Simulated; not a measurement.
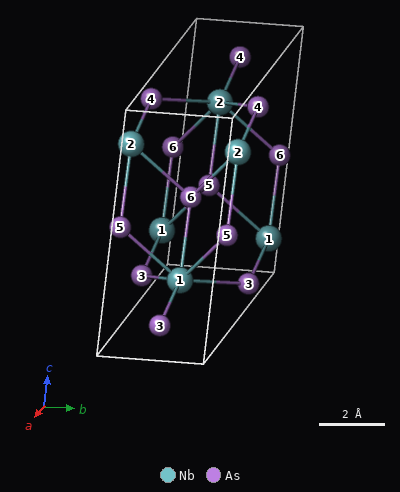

*The input geometry (ball-and-stick view of the cell 2 times as large as that of the calculation, set on its symmetry axes, seen slightly off an axis; atoms are numbered from 1 in the order of the input).*

# Wannier-function calculation of NbAs₂

System: NbAs₂ (C2/m, 6 atoms in the cell).
Method: maximally localised Wannier functions of PBE bands, plane waves, PAW, no spin polarisation.

The structure derives from an entry of the Crystallography Open Database. The geometry comes from this level: r2SCAN. It belongs to a series of runs on one base structure; here: all s p, disentangled. Figures and captions count atoms from 1; the log counts them from 0 in places.

What the program printed
```
Nb: the file doesn't list 5p, so it is added from the neutral free atom; the dataset's partial waves leave at most 1.2e-3 of an orbital's norm unspanned inside its sphere
scf.n_extra_bands = 24 over 43 filled bands (N_el = 86.0): the run solves 67 bands
Engine: dft, aarch64-unknown-linux-gnu
Pseudopotentials: kind: paw
Pseudopotential: Nb, paw, valence charge 13, recommended cutoff 420 eV (normal), Nb.paw
Pseudopotential: As, paw, valence charge 15, recommended cutoff 420 eV (normal), As.paw
Functional definition: PBE
  parameter kappa = 0.804
  parameter beta = 0.06672455060314922
  exchange = pbe_x(kappa = kappa, mu = beta*pi^2/3)
  correlation = pbe_c(beta = beta)
Crystal: 6 atoms, lattice volume = 109.304 Å³
Basis set: ecut = 420 eV, 2153 PW (Γ)
Bands: 67, of which v1, the nominal top of the filled ones, is band 43 counted from 1 (42 counted from 0)
Symmetry: 4 space group operations
Space group: C2/m (ITA 12), of the structure as read, at distance tolerance 4.8e-5 Å
k-points: 47 of 144
Non-local potential: Nb, projectors of the file, l = 0: 3, l = 1: 2, l = 2: 2, l = 3: 1
Non-local potential: As, projectors of the file, l = 0: 2, l = 1: 2, l = 2: 3, l = 3: 1
PAW form: soft (Blöchl's): semilocal exchange-correlation on the pseudo side does not see the compensation charge
PAW one-centre angular grid: Nb, 590 points (default); XC on 64 Gauss nodes
PAW one-centre angular grid: As, 590 points (default); XC on 64 Gauss nodes
Initial density: superposition of atomic densities (neutral atoms: chi_scale 0, normalization atom), corrected by the library's trained network
Initial wavefunctions: pseudopotential atomic-orbital guess
Functional: x = pbe(κ = 0.804, μ = 0.2195149727645171), c = pbe(β = 0.06672455060314922)
SCF iter   1: F=—  HF=-28532.323806 eV  |F-HF|=—  |Δ(HF+E_count)|=         —  Δρ=4.83e-3  dr2=1.20e-2  ethr=1.77e-3  ⟨swp⟩=6.0  Hψ=13246  notcnv=0  defer=106
preconditioner: auto → Resta (q_TF=auto, 2.621 Å⁻¹)  ε∞=3.6  [insulator: Δε(μ)=0.111 eV  Ē_g=12.030 eV  σ=0.020 eV  W_gap=0.85  n_scr=30 (ndim 8)  ℏωp=19.5 eV  f_vac=0.000  D(μ)=0.71/eV (n_scr^D=2)  ε∞_Penn≈3.6]
SCF iter   2: F=—  HF=-28532.327191 eV  |F-HF|=—  |Δ(HF+E_count)|=   3.39e-3  Δρ=2.75e-3  dr2=3.91e-3  ethr=1.40e-5  ⟨swp⟩=2.0  Hψ=3972  notcnv=0  defer=817
SCF iter   3: F=—  HF=-28532.329433 eV  |F-HF|=—  |Δ(HF+E_count)|=   2.24e-3  Δρ=2.60e-4  dr2=6.93e-5  ethr=4.55e-6  ⟨swp⟩=3.0  Hψ=4608  notcnv=0  defer=817
SCF iter   4: F=—  HF=-28532.329442 eV  |F-HF|=—  |Δ(HF+E_count)|=   8.94e-6  Δρ=1.34e-4  dr2=1.36e-5  ethr=8.06e-8  ⟨swp⟩=2.0  Hψ=4256  notcnv=0  defer=817
SCF iter   5: F=—  HF=-28532.329448 eV  |F-HF|=—  |Δ(HF+E_count)|=   6.02e-6  Δρ=2.57e-5  dr2=5.89e-7  ethr=1.58e-8  ⟨swp⟩=2.0  Hψ=4256  notcnv=0  defer=817
SCF iter   6: F=-28532.329448 eV  HF=-28532.329448 eV  |F-HF|=3.53e-8  |Δ(HF+E_count)|=   1.37e-7  Δρ=6.28e-6  dr2=4.48e-8  ethr=1.16e-10  ⟨swp⟩=8.8  Hψ=14150  notcnv=0
SCF 1 converged in 6 iterations: F = -28532.329448 eV  dr2 = 4.48e-8
  greatest PAW one-centre occupation: 0.999 electrons in one spin orbital (limit 2), on the As atom at site 5 (counted from 0), in its partial waves of l = 2
NSCF: frozen V_eff on 94 k-points
NSCF: frozen V_eff on 49 k-points
the Wannier pass solved 49 of the 144 points of its mesh, and has the states at the others by symmetry: states obtained by the crystal's operations at points that were solved too leave a residual of 3.49e-13 eV (read by the count's bands and the next), within 1.67e-5 eV
NSCF: frozen V_eff on 49 k-points
the Wannier pass solved 49 of the 144 points of its mesh, and has the states at the others by symmetry: states obtained by the crystal's operations at points that were solved too leave a residual of 5.56e-13 eV (read by the count's bands and the next), within 1.67e-5 eV
SCF converged after 6 iterations
Free energy (F): -28532.329448 eV
Harris-Foulkes:  -28532.329448 eV  (|F-HF|=3.53e-8)
Internal energy: -28532.328393 eV  (E = F + TS)
E sigma→0 (E₀):  -28532.328921 eV
Entropy (-TS):   -0.001055 eV (-0.176 meV/atom)
Fermi energy:    14.402351 eV
--- Per-component energies (eV) ---
  E_band       = -916.345925
  E_kinetic    = 1204.313513
  E_local      = -7433.444004  (includes V_loc(G=0)·N_el)
  E_nonlocal   = -2442.333435
  E_hartree    = 3895.528876
  E_xc         = -670.659393
  E_vxc        = -746.932753  (∫ρ·V_xc dr)
  E_paw        = -13488.971519  (= ΣΔE_a)
  E_vpaw       = 710.998643  (= ΣTr[D̂ρ^β])
  E_aug_tail   = 0.000047  (compensation charges beyond the density's cutoff)
  E_ewald      = -9596.762478
  E_smearing   = -0.001055  (= −TS)
  E_closure    = 0.000000  (closes the sum)
  Σ components = -28532.329448   (vs F -28532.329448, Δ=0.00e0)
--- Band table (eV; the first three rows and the last of 47) ---
  k-point 0: bands = ["-40.5518", "-40.5245", "-21.2026", "-21.1438", "-21.1384", "-21.1217", "-21.0928", "-21.0619", "-21.0471", "-21.0469", "-21.0397", "-21.0168", "-20.9156", "-20.9036", "-20.9001", "-20.8980", "-20.8845", "-20.8750", "-20.8737", "-20.8734", "-20.8669", "-20.8524", "-16.7905", "-16.6752", "-16.6467", "-16.5788", "-16.5505", "-16.4772", "0.7226", "2.5607", "4.3745", "5.9222", "8.5618", "9.3896", "9.8208", "11.8368", "12.4512", "12.5611", "12.6409", "12.6775", "13.3651", "13.5299", "14.2112", "15.1850", "15.5619", "16.2787", "17.1937", "17.4242", "17.9052", "18.0508", "19.0177", "19.4628", "19.4886", "19.6522", "20.4970", "21.1155", "21.7485", "21.9635", "24.0107", "25.0775", "25.3126", "25.6359", "25.7986", "26.3138", "26.4603", "27.2498", "27.6717"]
  k-point 1: bands = ["-40.5517", "-40.5247", "-21.2026", "-21.1438", "-21.1384", "-21.1218", "-21.0928", "-21.0619", "-21.0471", "-21.0469", "-21.0397", "-21.0168", "-20.9156", "-20.9036", "-20.9001", "-20.8980", "-20.8845", "-20.8750", "-20.8737", "-20.8733", "-20.8668", "-20.8524", "-16.7820", "-16.6798", "-16.6453", "-16.5800", "-16.5492", "-16.4828", "0.8814", "2.2052", "4.5341", "5.9335", "8.7307", "9.6528", "9.8215", "11.7579", "11.9605", "12.3198", "12.7428", "12.7950", "13.5665", "13.5927", "13.7966", "15.2547", "15.8739", "15.9818", "17.1507", "17.1560", "17.8965", "18.1138", "19.0357", "19.3341", "19.8019", "19.8209", "20.5931", "21.1570", "21.9439", "22.8166", "23.9525", "24.5022", "24.7120", "25.5902", "25.8329", "26.4857", "27.1683", "27.6082", "27.9250"]
  k-point 2: bands = ["-40.5515", "-40.5248", "-21.2026", "-21.1438", "-21.1384", "-21.1218", "-21.0928", "-21.0619", "-21.0471", "-21.0469", "-21.0397", "-21.0167", "-20.9155", "-20.9036", "-20.9001", "-20.8980", "-20.8844", "-20.8750", "-20.8737", "-20.8733", "-20.8668", "-20.8525", "-16.7724", "-16.6852", "-16.6439", "-16.5812", "-16.5481", "-16.4886", "1.1495", "1.7787", "4.6512", "5.9407", "9.0721", "9.5072", "10.2953", "10.9710", "12.3156", "12.4030", "12.4604", "12.6724", "13.1304", "13.9186", "14.1998", "14.4289", "16.3990", "16.5227", "16.5653", "17.0958", "17.5741", "18.0864", "19.1088", "19.1147", "19.8902", "20.1583", "20.8675", "21.4133", "22.7097", "22.8460", "24.3099", "24.3861", "24.4232", "25.1605", "25.2538", "25.9676", "27.7276", "28.1202", "28.7229"]
  k-point 46: bands = ["-40.5514", "-40.5246", "-21.2107", "-21.1776", "-21.1121", "-21.1036", "-21.0827", "-21.0753", "-21.0511", "-21.0434", "-21.0295", "-21.0245", "-20.9126", "-20.9055", "-20.9010", "-20.8979", "-20.8837", "-20.8775", "-20.8753", "-20.8744", "-20.8622", "-20.8518", "-16.7884", "-16.6979", "-16.6417", "-16.5823", "-16.5508", "-16.4786", "2.3402", "2.3826", "3.5098", "3.7740", "8.8648", "9.0417", "12.0548", "12.5099", "12.5376", "12.6223", "12.7628", "13.5154", "13.6794", "13.7527", "14.4650", "14.9330", "15.5893", "15.8096", "16.3667", "17.3058", "17.3826", "17.4849", "18.1634", "18.7166", "19.1188", "19.1772", "20.5281", "20.8134", "22.5524", "22.9982", "24.6191", "24.9152", "25.3260", "25.5346", "25.8036", "26.4255", "27.5535", "27.6900", "27.8056"]
Wannier search: line search 1 of at most 3000: gauge-dependent spread (as the search counts it) 205.9906944 Å², largest recent change 9.9e0 Å² and fall left 7.2e2 Å² against conv_tol 1.0e-8 Å², 0 stops escaped
```

This output came from the following input.

The input
```yaml
crystal:
  lattice:
    - [4.6869267592, -1.7090681984, -0.0088212422]
    - [4.6869267592, 1.7090681984, -0.0088212422]
    - [-3.8461284748, 0.0, 6.8299962834]
  atoms:
    - { symbol: Nb, position: [0.1575064183, 0.1575064183, 0.1965646607] }
    - { symbol: Nb, position: [0.8424935817, 0.8424935817, 0.8034353393] }
    - { symbol: As, position: [0.4053160624, 0.4053160624, 0.1051326098] }
    - { symbol: As, position: [0.5946839376, 0.5946839376, 0.8948673902] }
    - { symbol: As, position: [0.8594566003, 0.8594566003, 0.471298927] }
    - { symbol: As, position: [0.1405433997, 0.1405433997, 0.528701073] }
kpoints:
  mp_grid: { grid: [6, 6, 4] }
  band_path:
    path:
      - [[0.0, 0.0, 0.0], [-0.2938757726164, 0.2938757726164, 3.457048725151e-18]]
      - [[-0.7061242273836, -0.2938757726164, 1.331828323702e-16], [-0.5, -0.5, 1.331828323702e-16], [0.0, 0.0, 0.0], [-0.5, -0.5, 0.5], [-0.731955965992, -0.268044034008, 0.5]]
      - [[-0.268044034008, 0.268044034008, 0.5], [-1.83411369966e-19, -5.628363055477e-20, 0.5], [0.0, 0.0, 0.0]]
      - [[-0.5, 5.543679927352e-18, 0.5], [0.0, 0.0, 0.0], [-0.5, 1.007751095934e-17, 6.659141618511e-17]]
    npoints: 10
hamiltonian:
  xc: pbe
scf:
  occupations: { method: fermi_dirac, width: 0.02 }
  n_extra_bands: 24
output:
  forces: false
  stress: false
  eigenvalues: true
  wannier:
    kmesh: [6, 6, 4]
    projections:
      - { species: As, l: s, shell: 4 }
      - { species: As, l: p, shell: 4 }
      - { species: Nb, l: s, shell: 5 }
      - { species: Nb, l: p, shell: 5 }
    minimise: true
    write_hr: true
    conv_tol: 1.0e-08
    max_iter: 3000
    disentanglement: { window: [-11.53, 30.47], frozen_window: [6.47, 15.97] }
```

File wannier.win
```
! dft wannier90 interface
! projections by site (counted from 0) and shell: 2 4S, 3 4S, 4 4S, 5 4S, 2 4P, 3 4P, 4 4P, 5 4P, 0 5S, 1 5S, 0 5P, 1 5P
! states of the run's bands (counted from 1): 1-73
num_bands = 73
num_wann  = 24
num_iter  = 2000
conv_tol = 1e-8
conv_window = 5
dis_win_min = -11.53
dis_win_max = 30.47
dis_froz_min = 6.47
dis_froz_max = 15.97
dis_num_iter = 10000
guiding_centres = true
shell_list = 1 2 4 3
write_hr = true

begin unit_cell_cart
Ang
             4.6869267592            -1.7090681984            -0.0088212422
             4.6869267592             1.7090681984            -0.0088212422
            -3.8461284748                      0.0             6.8299962834
end unit_cell_cart

begin atoms_frac
Nb              0.1575064183             0.1575064183             0.1965646607
Nb              0.8424935817             0.8424935817             0.8034353393
As              0.4053160624             0.4053160624             0.1051326098
As              0.5946839376             0.5946839376             0.8948673902
As              0.8594566003             0.8594566003              0.471298927
As              0.1405433997             0.1405433997              0.528701073
end atoms_frac

mp_grid = 6 6 4
```

Command:
```bash
dft run input.yaml --threads 4 --pin off --max-ram 5529MiB --backend cpu --events-out ev --progress --plain --runs-dir out
```

Summary

| quantity | value |
| --- | --- |
| outcome | converged |
| space group (tolerance 0.01 Å) | C2/m (12) |
| electrons treated | 86 |
| free energy | −28532.3294 eV |
| total spread of the Wannier functions | 43.486 Å² |
| Fermi energy | 14.402 eV |
| band gap | none (metallic) |
| hardware | 4 threads of Arm Neoverse V2, 24 GiB of memory available, shared host |
| wall time | 43 s (CPU time 2.6 min) |
| peak memory | 0.94 GiB |
